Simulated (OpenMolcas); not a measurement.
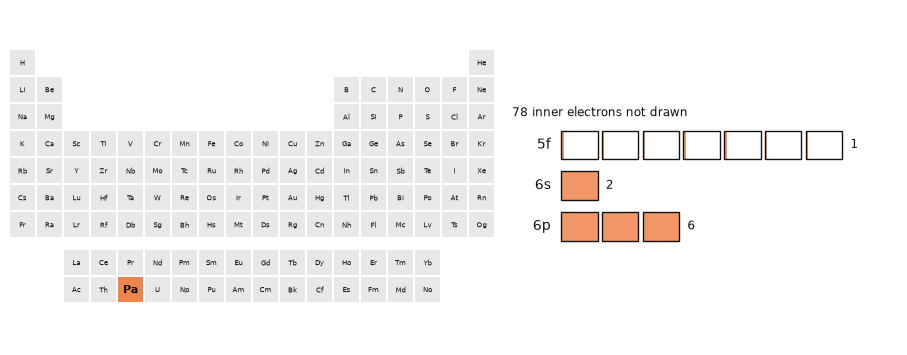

*Left, the place of protactinium in the periodic table; right, the outer shells of the leading configuration of the lowest level: a box for each of the 2l + 1 orbitals, shaded by the share of the shell that is filled, with the electron count at the right.*

Multiconfigurational calculation for Pa⁴⁺

Pa⁴⁺, among 8 point charges of −2 e at 2.25 Å, cube (Oh), whose field is part of the energies. Computed at this level: state-averaged SS-CASPT2, IPEA shift 0.25, imaginary shift 0.1 hartree, closed shells 6s 6p correlated, active space 1 electron in the shell 5f, basis ANO-RCC-VDZP, DKH2 scalar Hamiltonian, spin-orbit coupling by RASSI with atomic mean-field integrals (OpenMolcas).

### Input file
```
&GATEWAY
Coord
1

Pa 0.0 0.0 0.0
Basis=ANO-RCC-VDZP
Group=XYZ
NoMove
AngMom=0.0 0.0 0.0
AMFI
XField
4 Angstrom 0
1.299038 1.299038 1.299038 -2.000000
1.299038 1.299038 -1.299038 -2.000000
1.299038 -1.299038 1.299038 -2.000000
1.299038 -1.299038 -1.299038 -2.000000
&SEWARD
&RASSCF
FileOrb=start.orb
Symmetry=2
Spin=2
nActEl=1 0 0
Inactive=21 22
Ras2=0 7
CIRoot=7 7 1
SDav=7
CIMx=300
Iter=120 100
PrWF=0.3
OrbListing=Nothing
MaxOrb=0
>>> COPY $Project.JobIph JOB001
&RASSI
NrOfJobIphs=1 7
1 2 3 4 5 6 7
IphNames
JOB001
EJob
SpinOrbit
DIPRint=1.0
SOCoupling=1000.0
Subsets=2
Property=9
'ANGMOM' 1 'ANGMOM' 2 'ANGMOM' 3 'MLTPL  1' 1 'MLTPL  1' 2 'MLTPL  1' 3
'AMFI' 1 'AMFI' 2 'AMFI' 3
SOProperty=3
'ANGMOM' 1 'ANGMOM' 2 'ANGMOM' 3
>>> COPY JOB001 $Project.JobIph
&CASPT2
Multistate=7 1 2 3 4 5 6 7
NoMult
Frozen=20 19
IPEA=0.25
Imaginary=0.1
MaxIter=60
WThr=0.0 0.3 0.05
PrWF=0.5
NoMix
```

The file start.orb holds starting orbitals from an earlier step. A driver script formed the levels outside the program, from RASSI's spin-orbit matrix and the CASPT2 energies (for multi-state variants, the effective Hamiltonian), averaged over the components of each term or state. The log and the time are those of the CASPT2 step.

Hardware: 1 CPU thread, shared host.

Launched with:
```bash
OMP_NUM_THREADS=1 MOLCAS_MEM=2252 MOLCAS_PROJECT=a pymolcas a.inp > a.log  # once for each step of the input, in one work folder
```

### Output (extracts)
```
--- CASPT2 ---
Orbital specifications:
      -----------------------

      Symmetry species                           1   2
                                                ag  au
      Frozen orbitals                           20  19
      Inactive orbitals                          1   3
      Active orbitals                            0   7
      Secondary orbitals                        21  13
      Deleted orbitals                           0   0
      Number of basis functions                 42  42
Type of calculation                        SS-CASPT2
      Fock operator                              state-specific
      IPEA shift                                 0.25
      Real shift                                 0.00
      Imaginary shift                            0.10
      The input orbitals will be transformed to quasi-canonical
Reference energy:      -27190.4947859085
      E2 (Non-variational):      -0.1558835440
      Shift correction:          -0.0001701326
      E2 (Variational):          -0.1560536766
      Total energy:          -27190.6508395851
      Residual norm:              0.0000002311
      Reference weight:           0.95320
      Contributions to the CASPT2 correlation energy
      Active & Virtual Only:         -0.0000000001
      One Inactive Excited:          -0.0350353338
      Two Inactive Excited:          -0.1208482102
Reference energy:      -27190.4947859084
      E2 (Non-variational):      -0.1557917382
      Shift correction:          -0.0001688930
      E2 (Variational):          -0.1559606312
      Total energy:          -27190.6507465396
      Residual norm:              0.0000002565
      Reference weight:           0.95330
      Contributions to the CASPT2 correlation energy
      Active & Virtual Only:         -0.0000000000
      One Inactive Excited:          -0.0349236616
      Two Inactive Excited:          -0.1208680765
::    CASPT2 Root  1     Total energy: -27190.65083959
::    CASPT2 Root  2     Total energy: -27190.65074654
::    CASPT2 Root  3     Total energy: -27190.65089844
::    CASPT2 Root  4     Total energy: -27190.64365656
::    CASPT2 Root  5     Total energy: -27190.64370174
::    CASPT2 Root  6     Total energy: -27190.64366360
::    CASPT2 Root  7     Total energy: -27190.62204445
```

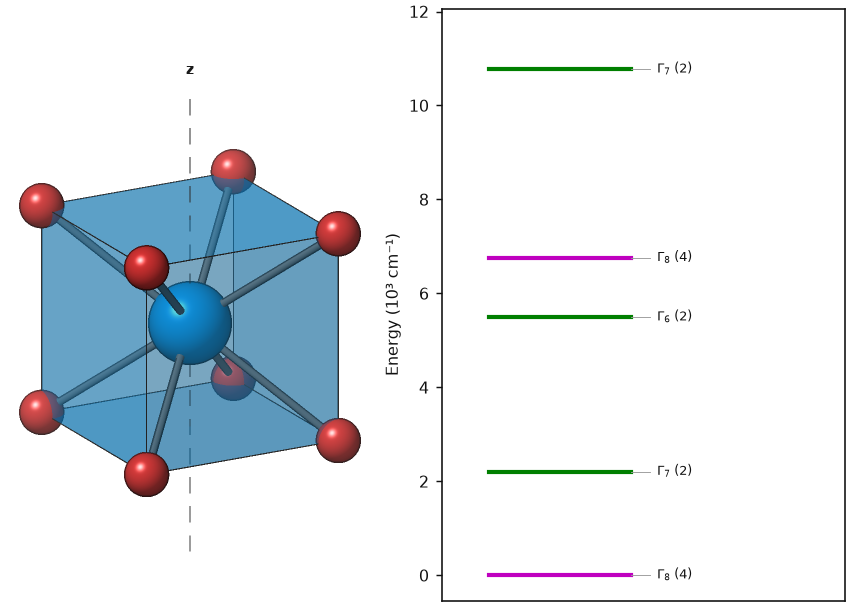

*Pa⁴⁺ (5f) among 8 point charges of −2 e at 2.25 Å, arranged as: cube (Oh), with its levels. Labels give the representation in O, Td, D4 or D3 as the site allows (double group for half-integer spin) where it could be assigned and, in brackets, the degeneracy; spin-free states, where drawn, share the zero of the spin-orbit levels.*

The ground level is Γ₈, 4-fold degenerate, 100 % from states of spin multiplicity 2, effective J = 2.48, with |mJ| = 1/2 the largest share (50 %). The next level lies at 2,200 cm⁻¹ (Γ₇). The lowest J multiplet spreads over 2,200 cm⁻¹.

### Key numbers

| quantity | value |
| --- | --- |
| outcome | converged |
| energy of the lowest spin-free term | −27190.65083 hartree |
| energy of the lowest spin-orbit level | −27190.66446 hartree |
| CASPT2 correlation energy | −0.1560 hartree |
| largest spread among components of a term | 33.3 cm⁻¹ |
| lowest reference weight | 0.953 |
| wall time | 1.9 s |

### Notes

Limits: point charges have no covalency.
